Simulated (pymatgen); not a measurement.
# NiPbO₃ seen with X-rays and with neutrons

NiPbO₃ in the trigonal space group R3c, a = 5.392 Å and c = 14.017 Å (computed by DFT). The two patterns below are simulations from the same structure, for Cu Kα₁ radiation (1.5406 Å) and neutrons of 1.494 Å (without magnetic scattering). The axis d doesn’t depend on the wavelength, so lines of the same planes stand at the same place.

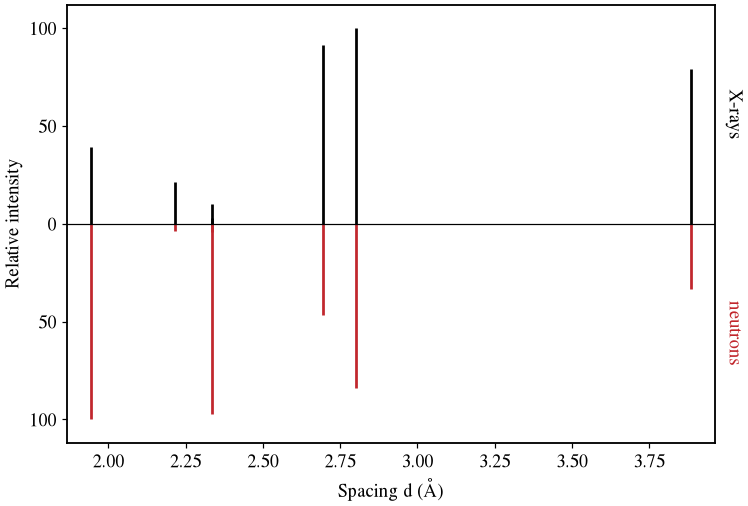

In the range that both cover, (104) (d = 2.803 Å) is the strongest line with X-rays and (024) (d = 1.943 Å) with neutrons. (113) goes from 3 % with X-rays to 97 % with neutrons. (012) goes from 79 % with X-rays to 34 % with neutrons. X-rays scatter from electrons, so Pb with 82 of them outweighs O with 8, and the atoms' scattering falls off towards small d. Neutrons scatter from nuclei, without such a fall-off, and with scattering lengths that have nothing to do with the number of electrons: 9.4 fm for Pb, 10.3 fm for Ni and 5.8 fm for O. The X-ray pattern was computed with B factors of 0.4 to 0.9 Å², the neutron pattern with the atoms at rest. Both patterns are scaled to their strongest line in the range shown; lines under about 0.5 % are missing. Whether NiPbO₃ takes this structure at room conditions isn't tested here.

Measured cost of the runs behind these results (pymatgen, NiPbO3), all on 1 thread of Arm Neoverse V1, shared host:

| run | wall time |
| --- | --- |
| X-ray powder pattern | 1.5 s |
| neutron powder pattern | 1.4 s |
